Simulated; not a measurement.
## One crystal, many levels of theory: In2O3 (R-3c)

What gap does each level of theory give for In2O3 (R-3c), and in what time?

Method: density functionals, hybrids and G0W0, plane waves, PAW.

**What was measured.**

- Gap 3.08 eV: optical gap from linear extrapolation of the absorption edge; UV-visible absorption, Tauc-type extrapolation; powder (hydrothermally grown microspheres, annealed at 400 C) (“Fabrication and performance enhancement of an In2O3/BiVO4 heterojunction for N-butanol gas sensing applications”, 2024, pmc:11650617).

Report form: the programs' logs are mostly left out.

In doubt: masses and optical values from hybrid runs of this build are listed as unsure (steps 10, 11), which bears on the screening that GW takes from such a start.

## 1. The starting structure

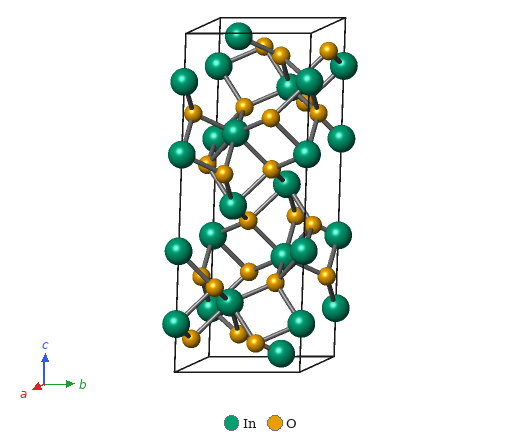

The starting structure, seen slightly off an axis (indium teal, oxygen orange). This picture shows the conventional cell, with its axes. Some periodic images of atoms are drawn too.

As a file:

```cif
data_structure
_symmetry_space_group_name_H-M 'P 1'
_symmetry_Int_Tables_number 1
_cell_length_a 5.7818
_cell_length_b 5.7818
_cell_length_c 5.7818
_cell_angle_alpha 56.655
_cell_angle_beta 56.655
_cell_angle_gamma 56.655
_cell_volume 126.11
loop_
_atom_site_label
_atom_site_type_symbol
_atom_site_fract_x
_atom_site_fract_y
_atom_site_fract_z
_atom_site_occupancy
In1 In 0.35731 0.35731 0.35731 1
In2 In 0.14269 0.14269 0.14269 1
In3 In 0.64269 0.64269 0.64269 1
In4 In 0.85731 0.85731 0.85731 1
O5 O 0.54800 0.95200 0.25000 1
O6 O 0.25000 0.54800 0.95200 1
O7 O 0.95200 0.25000 0.54800 1
O8 O 0.45200 0.04800 0.75000 1
O9 O 0.75000 0.45200 0.04800 1
O10 O 0.04800 0.75000 0.45200 1
```

The cell and positions come from the Crystallography Open Database and are kept as given unless a step says otherwise. This is not the form that In2O3 usually takes at ambient conditions. The default PAW set here is soft_2. Its files were made with PBE.

## 2. LDA on the 6×6×6 mesh

This step: DFT, LDA, plane waves, PAW.

File input.yaml:

```yaml
crystal:
  lattice:
    - [2.7435, 1.5839604635, 4.8366666667]
    - [-2.7435, 1.5839604635, 4.8366666667]
    - [0.0, -3.167920927, 4.8366666667]
  atoms:
    - { symbol: In, position: [0.35731, 0.35731, 0.35731] }
    - { symbol: In, position: [0.14269, 0.14269, 0.14269] }
    - { symbol: In, position: [0.64269, 0.64269, 0.64269] }
    - { symbol: In, position: [0.85731, 0.85731, 0.85731] }
    - { symbol: O, position: [0.548, 0.952, 0.25] }
    - { symbol: O, position: [0.25, 0.548, 0.952] }
    - { symbol: O, position: [0.952, 0.25, 0.548] }
    - { symbol: O, position: [0.452, 0.048, 0.75] }
    - { symbol: O, position: [0.75, 0.452, 0.048] }
    - { symbol: O, position: [0.048, 0.75, 0.452] }
kpoints:
  mp_grid: { grid: [6, 6, 6] }
  band_path:
    path:
      - [0.0, 0.0, 0.0]
      - [0.5, 0.5, 0.5]
      - [0.7618334884, 0.2381665116, 0.5]
      - [0.5, -0.2381665116, 0.2381665116]
      - [0.5, 0.0, 0.0]
      - [0.3690832558, -0.3690832558, 0.0]
      - [0.6309167442, 0.0, 0.3690832558]
      - [0.5, 0.0, 0.5]
      - [0.3, 0.0, 0.0]
    npoints: 1
hamiltonian:
  xc: lda
scf:
  occupations: { method: fixed }
  n_extra_bands: 7
output:
  forces: true
  stress: true
  eigenvalues: true
  write_density: true
  write_potential: true
  elf: true
  volumetric_format: npy
```

The run is started by

```console
> dft run input.yaml --threads 3 --pin off --max-ram 64512MiB --backend cuda --events-out ev --progress --plain --runs-dir out --devices 1 --max-vram 24GiB  # rebuilt from the run's record
```

Elapsed: 10 s, on 1 × NVIDIA H100 80GB HBM3 (shared by 3 runs) with 3 threads of AMD EPYC 7R13 (Zen 3), shared host; peak memory 1 GiB.

Numbers from this step:

```
pressure             : -3.199 GPa
gap                  : 1.176 eV
valence top at       : k = (0.300, 0.000, 0.000)
conduction bottom at : Γ
least direct gap     : 1.224 eV
```

Over mesh and listed points the gap is 1.176 eV, from k = (0.300, 0.000, 0.000) to k = Γ. The least direct gap found is 1.224 eV, at k = Γ. On the 6×6×6 mesh alone the same run gives 1.177 eV, so that mesh misses an edge of LDA: 1.177 − 1.176 = +0.001 eV.

## 3. PBE on the 6×6×6 mesh

Levels along a band path and on the mesh show where this functional puts the band edges.

This step: DFT, PBE, plane waves, PAW.

input.yaml, the sections that differ from step 2:

```yaml
kpoints:
  mp_grid: { grid: [6, 6, 6] }
  band_path:
    path:
      - [[0.0, 0.0, 0.0], [0.5, 0.5, 0.5], [0.7618334884137, 0.2381665115863, 0.5]]
      - [[0.5000000000022, -0.2381665115892, 0.238166511587], [0.5000000000006, -2.001341993931e-12, 1.429628359453e-12], [0.0, 0.0, 0.0], [0.3690832557957, -0.3690832557957, 0.0]]
      - [[0.630916744208, -1.470000903168e-12, 0.3690832557935], [0.500000000002, -5.716709031365e-13, 0.4999999999986], [0.0, 0.0, 0.0]]
    npoints: 10
hamiltonian:
  xc: pbe
scf:
  occupations: { method: fermi_dirac, width: 0.02 }
  n_extra_bands: 7
# crystal, output: as in step 2
```

It took 6.2 s on 1 × NVIDIA H100 80GB HBM3 (shared by 3 runs) with 3 threads; peak memory 1.1 GiB; 4.1 s of CPU time.

This step gave:

```yaml
pressure: 8.447 GPa
filled_bands: 44
gap: 1.301 eV
valence_top_at: k = (0.300, 0.000, 0.000)
conduction_bottom_at: Γ
least_direct_gap: 1.344 eV
```

Over mesh and path the gap is 1.301 eV, from k = (0.300, 0.000, 0.000) to k = Γ. The least direct gap found is 1.344 eV, at k = Γ. On the 6×6×6 mesh alone the same run gives 1.303 eV, so that mesh misses an edge of PBE: 1.303 − 1.301 = +0.002 eV. The pressure in this cell is 8 GPa; the cell is kept. PBE against LDA: 1.301 − 1.176 = +0.125 eV, with the same mesh, files and cutoff, and both edges at the same k points.

## 4. PBE+SOC on the 6×6×6 mesh

This run has two-component orbitals with spin-orbit coupling.

This step: DFT, PBE with spin-orbit coupling, plane waves, PAW.

input.yaml, the sections that differ from step 3:

```yaml
kpoints:
  mp_grid: { grid: [6, 6, 6] }
  band_path:
    path:
      - [0.0, 0.0, 0.0]
      - [0.5, 0.5, 0.5]
      - [0.7618334884, 0.2381665116, 0.5]
      - [0.5, -0.2381665116, 0.2381665116]
      - [0.5, 0.0, 0.0]
      - [0.3690832558, -0.3690832558, 0.0]
      - [0.6309167442, 0.0, 0.3690832558]
      - [0.5, 0.0, 0.5]
      - [0.3, 0.0, 0.0]
    npoints: 1
scf:
  occupations: { method: fixed }
  n_extra_bands: 14
magnetization:
  noncollinear: true
  spin_orbit: true
output:
  forces: true
  stress: true
  eigenvalues: true
# crystal, hamiltonian: as in step 3
```

Elapsed: 5.1 s, on 1 × NVIDIA H100 80GB HBM3 (shared by 3 runs) with 3 threads; peak memory 1.1 GiB; 9.2 s of CPU time.

Numbers from this step:

```
pressure             : 8.393 GPa
gap                  : 1.303 eV
valence top at       : k = (0.300, 0.000, 0.000)
conduction bottom at : Γ
least direct gap     : 1.335 eV
```

Over mesh and listed points the gap is 1.303 eV, from k = (0.300, 0.000, 0.000) to k = Γ. The least direct gap found is 1.335 eV, at k = Γ. On the 6×6×6 mesh alone the same run gives 1.305 eV, so that mesh misses an edge of PBE+SOC: 1.305 − 1.303 = +0.002 eV. The pressure in this cell is 8 GPa; the cell is kept. PBE+SOC against PBE: 1.303 − 1.301 = +0.002 eV, with the same mesh, set of files (read in its fully relativistic form for the spin-orbit run) and cutoff, and both edges at the same k points. The spin-orbit run sees mesh and listed points alone, so its gap is an upper bound: the coupling can move an edge off these points, and the change over the zone, its sign included where it is small, is not known.

## 5. r2SCAN on the 6×6×6 mesh

r2SCAN is a meta-GGA: it depends on the kinetic-energy density as well as on the density and its gradient.

This step: DFT, r2SCAN, plane waves, PAW.

Edit input.yaml of step 4 so:

```diff
@@ -31,9 +31,6 @@
 hamiltonian:
-  xc: pbe
+  xc: r2scan
 scf:
   occupations: { method: fixed }
-  n_extra_bands: 14
-magnetization:
-  noncollinear: true
-  spin_orbit: true
+  n_extra_bands: 7
 output:
@@ -42 +39,5 @@
   eigenvalues: true
+  write_density: true
+  write_potential: true
+  elf: true
+  volumetric_format: npy
```

Elapsed: 3.9 s, on 1 × NVIDIA H100 80GB HBM3 (shared by 3 runs) with 3 threads; peak memory 1.3 GiB; 4.5 s of CPU time.

Numbers from this step:

```
pressure             : 2.063 GPa
gap                  : 1.884 eV
valence top at       : k = (0.300, 0.000, 0.000)
conduction bottom at : Γ
least direct gap     : 1.912 eV
```

Over mesh and listed points the gap is 1.884 eV, from k = (0.300, 0.000, 0.000) to k = Γ. The least direct gap found is 1.912 eV, at k = Γ. On the 6×6×6 mesh alone the same run gives 1.885 eV, so that mesh misses an edge of r2SCAN: 1.885 − 1.884 = +0.001 eV. r2SCAN against PBE: 1.884 − 1.301 = +0.583 eV. The runs also differ in plane-wave cutoff (420 eV and 500 eV), so how much of this comes from the functional alone is not known.

## 6. HSE06 on the 4×4×4 mesh

HSE06 mixes in a quarter of exact exchange at short range.

This step: DFT, HSE06, plane waves, PAW.

Edit input.yaml of step 5 so:

```diff
@@ -17,3 +17,3 @@
 kpoints:
-  mp_grid: { grid: [6, 6, 6] }
+  mp_grid: { grid: [4, 4, 4] }
   band_path:
@@ -31,3 +31,3 @@
 hamiltonian:
-  xc: r2scan
+  xc: hse06
 scf:
```

Wall time 51 s (1 × NVIDIA H100 80GB HBM3 (shared by 3 runs) with 3 threads); peak memory 2.5 GiB.

Numbers from this step:

```
gap                     : 2.824 eV
valence top at          : Γ
conduction bottom at    : Γ
least direct gap        : 2.824 eV
exact-exchange fraction : 0.25
```

Over mesh and listed points the gap is 2.824 eV, direct, at k = Γ. HSE06 against PBE: 2.824 − 1.301 = +1.523 eV. The runs also differ in mesh (6×6×6 and 4×4×4), and the valence top lies at another k point, so how much of this comes from the functional alone is not known. The program's warnings for this run: stress exchange threshold loose; stress scf threshold loose.

## 7. PBE0 on the 4×4×4 mesh

PBE0 mixes in a quarter of exact exchange at all distances.

This step: DFT, PBE0, plane waves, PAW.

Edit input.yaml of step 6 so:

```diff
@@ -31,3 +31,3 @@
 hamiltonian:
-  xc: hse06
+  xc: pbe0
 scf:
@@ -39,5 +39 @@
   eigenvalues: true
-  write_density: true
-  write_potential: true
-  elf: true
-  volumetric_format: npy
```

Run time: 45 s. Hardware: 1 × NVIDIA H100 80GB HBM3 (shared by 3 runs) with 3 threads; peak memory 2.5 GiB; 100 s of CPU time.

Numbers from this step:

```yaml
gap: 3.517 eV
valence_top_at: Γ
conduction_bottom_at: Γ
least_direct_gap: 3.517 eV
exact_exchange_fraction: 0.25
```

Over mesh and listed points the gap is 3.517 eV, direct, at k = Γ. PBE0 against HSE06: 3.517 − 2.824 = +0.693 eV, with the same mesh, files and cutoff, and both edges at the same k points. The program's warnings for this run: stress exchange threshold loose; stress scf threshold loose.

## 8. DDH-PBE0 on the 4×4×4 mesh

The input asks for a share of exact exchange of one over the crystal's ε∞, which the program works out first.

This step: DFT, dielectric-dependent PBE0 (fraction 1/eps_inf of PBE), plane waves, PAW.

Edit input.yaml of step 7 so:

```diff
@@ -16,2 +16,3 @@
     - { symbol: O, position: [0.048, 0.75, 0.452] }
+  host: atoms
 kpoints:
@@ -31,3 +32,6 @@
 hamiltonian:
-  xc: pbe0
+  xc:
+    exchange: pbe
+    correlation: pbe
+    exx: { coeff: inverse_dielectric }
 scf:
```

The job ended after 72 s (1 × NVIDIA H100 80GB HBM3 (shared by 3 runs) with 3 threads; peak memory 2.7 GiB; 2.6 min of CPU time).

This step gave:

```yaml
gap: 3.078 eV
valence_top_at: k = (0.300, 0.000, 0.000)
conduction_bottom_at: Γ
least_direct_gap: 3.079 eV
exact_exchange_fraction: 0.2020
```

Over mesh and listed points the gap is 3.078 eV, from k = (0.300, 0.000, 0.000) to k = Γ, and equal within 1 meV to the least direct gap at k = Γ. DDH-PBE0 against PBE0: 3.078 − 3.517 = −0.439 eV. Mesh, set of files and cutoff are the same, but the valence top lies at another k point, so this need not be the shift of one pair of states. The program's warnings for this run: stress exchange threshold loose; stress scf threshold loose.

## 9. G0W0@PBE, 4×4×4 mesh, 526 empty bands, screening to 150 eV

G0W0 replaces the xc potential by a self-energy built once from the orbitals of the start. Levels are corrected in the window of bands that the input names, at points of the mesh.

This step: G0W0 on PBE, plane waves, PAW.

File input.yaml:

```yaml
crystal:
  lattice:
    - [2.7435, 1.5839604635, 4.8366666667]
    - [-2.7435, 1.5839604635, 4.8366666667]
    - [0.0, -3.167920927, 4.8366666667]
  atoms:
    - { symbol: In, position: [0.35731, 0.35731, 0.35731] }
    - { symbol: In, position: [0.14269, 0.14269, 0.14269] }
    - { symbol: In, position: [0.64269, 0.64269, 0.64269] }
    - { symbol: In, position: [0.85731, 0.85731, 0.85731] }
    - { symbol: O, position: [0.548, 0.952, 0.25] }
    - { symbol: O, position: [0.25, 0.548, 0.952] }
    - { symbol: O, position: [0.952, 0.25, 0.548] }
    - { symbol: O, position: [0.452, 0.048, 0.75] }
    - { symbol: O, position: [0.75, 0.452, 0.048] }
    - { symbol: O, position: [0.048, 0.75, 0.452] }
kpoints:
  mp_grid: { grid: [4, 4, 4] }
hamiltonian:
  xc: pbe
scf:
  occupations: { method: fixed }
gw:
  n_empty_bands: 526
  ecut_chi: 150.0
  qp_bands: [v3, c3]
  qp_kpoints: band_edges
  screening: { model: contour_deformation }
```

Run time: 31 s. Hardware: 1 × NVIDIA H100 80GB HBM3 (shared by 3 runs) with 3 threads; peak memory 2.3 GiB.

Numbers from this step:

```
bands summed                                    : 570
RPA ε∞ on this mesh (eigenvalues)               : 4.924, 5.070, 5.070
plane waves in the screening matrix             : 543
G0W0 gap over the corrected points              : 2.386 eV
k of the valence top                            : 0, 0, 0.25
k of the conduction bottom                      : 0, 0, 0
starting gap on the mesh                        : 1.309 eV
Z at the valence top                            : 0.7372
Z at the conduction bottom                      : 0.8165
least direct G0W0 gap over the corrected points : 2.424 eV
```

Over all 13 irreducible mesh points the G0W0 gap is 2.386 eV, from k = (0.000, 0.000, 0.250) to k = Γ. The PBE gap of this run on the mesh is 1.309 eV. The two states that bound the G0W0 gap lie that far apart at the start, so the correction of the gap is 2.386 − 1.309 = +1.077 eV.

## 10. G0W0@HSE06, 4×4×4 mesh, 526 empty bands, screening to 150 eV

This step: G0W0 on HSE06, plane waves, PAW.

Edit input.yaml of step 9 so:

```diff
@@ -19,3 +19,3 @@
 hamiltonian:
-  xc: pbe
+  xc: hse06
 scf:
```

Wall time 80 s (1 × NVIDIA H100 80GB HBM3 (shared by 3 runs) with 3 threads); peak memory 2.7 GiB.

Numbers from this step:

```yaml
bands_summed: 570
rpa_eps_infinity_on_this_mesh_eigenvalues: 3.564, 3.728, 3.728
plane_waves_in_the_screening_matrix: 543
g0w0_gap_over_the_corrected_points: 3.241 eV
k_of_the_valence_top: 0, 0, 0.25
k_of_the_conduction_bottom: 0, 0, 0
starting_gap_on_the_mesh: 2.824 eV
z_at_the_valence_top: 0.7821
z_at_the_conduction_bottom: 0.8507
least_direct_g0w0_gap_over_the_corrected_points: 3.251 eV
```

Over all 13 irreducible mesh points the G0W0 gap is 3.241 eV, from k = (0.000, 0.000, 0.250) to k = Γ. The HSE06 gap of this run on the mesh is 2.824 eV. Other states bound it: the two that bound the G0W0 gap lie 2.841 eV apart in HSE06, so state for state the correction is 3.241 − 2.841 = +0.400 eV, while gap against gap it is 3.241 − 2.824 = +0.417 eV. G0W0@HSE06 against G0W0@PBE with 570 bands: 3.241 − 2.386 = +0.855 eV, with the same mesh, files and cutoffs, and both edges at the same k points.

## 11. G0W0@PBE0, 4×4×4 mesh, 526 empty bands, screening to 150 eV

This step: G0W0 on PBE0, plane waves, PAW.

Edit input.yaml of step 10 so:

```diff
@@ -19,3 +19,3 @@
 hamiltonian:
-  xc: hse06
+  xc: pbe0
 scf:
```

The job ended after 74 s (1 × NVIDIA H100 80GB HBM3 (shared by 3 runs) with 3 threads; peak memory 2.7 GiB; 1.9 min of CPU time).

Numbers from this step:

```yaml
bands_summed: 570
rpa_eps_infinity_on_this_mesh_eigenvalues: 3.365, 3.517, 3.517
plane_waves_in_the_screening_matrix: 543
g0w0_gap_over_the_corrected_points: 3.448 eV
k_of_the_valence_top: 0, 0, 0.25
k_of_the_conduction_bottom: 0, 0, 0
starting_gap_on_the_mesh: 3.517 eV
z_at_the_valence_top: 0.7940
z_at_the_conduction_bottom: 0.8593
least_direct_g0w0_gap_over_the_corrected_points: 3.453 eV
```

Over all 13 irreducible mesh points the G0W0 gap is 3.448 eV, from k = (0.000, 0.000, 0.250) to k = Γ. The PBE0 gap of this run on the mesh is 3.517 eV. Other states bound it: the two that bound the G0W0 gap lie 3.534 eV apart in PBE0, so state for state the correction is 3.448 − 3.534 = −0.086 eV, while gap against gap it is 3.448 − 3.517 = −0.069 eV. G0W0@PBE0 against G0W0@HSE06 with 570 bands: 3.448 − 3.241 = +0.207 eV, with the same mesh, files and cutoffs, and both edges at the same k points.

(Continued in part 2 of 2.)

[Paths, hosts, dates, memory and timing lines, banners, echoed tables and standing remarks are left out of the program output.]

[Logs are printed without paths, hosts, clocks, repeated set-up lines and the standing remarks that a program may print on its own settings, such as how far it seeks lower states.]

[Runs of the session that timed out or met a known fault of the program may be left out.]

[Cells called generated may have been cut or substituted from an entry of the Crystallography Open Database or the Materials Project.]

[Hosts, paths, dates, database ids (printed as entryN), source tags and the programs' standing remarks are cut or masked in the printed files.]

[Where an RPA ε∞ is given, it is that of the G0W0 mesh and is not shown converged in it. Names of k-points follow the symmetry that the program found, which can be lower than the space group named. Band edges on a path are those of the sampled points; other points can move an edge, and change direct to indirect where valleys lie close.]

[Hybrid gaps are those of their k-mesh and are not shown converged in it.]
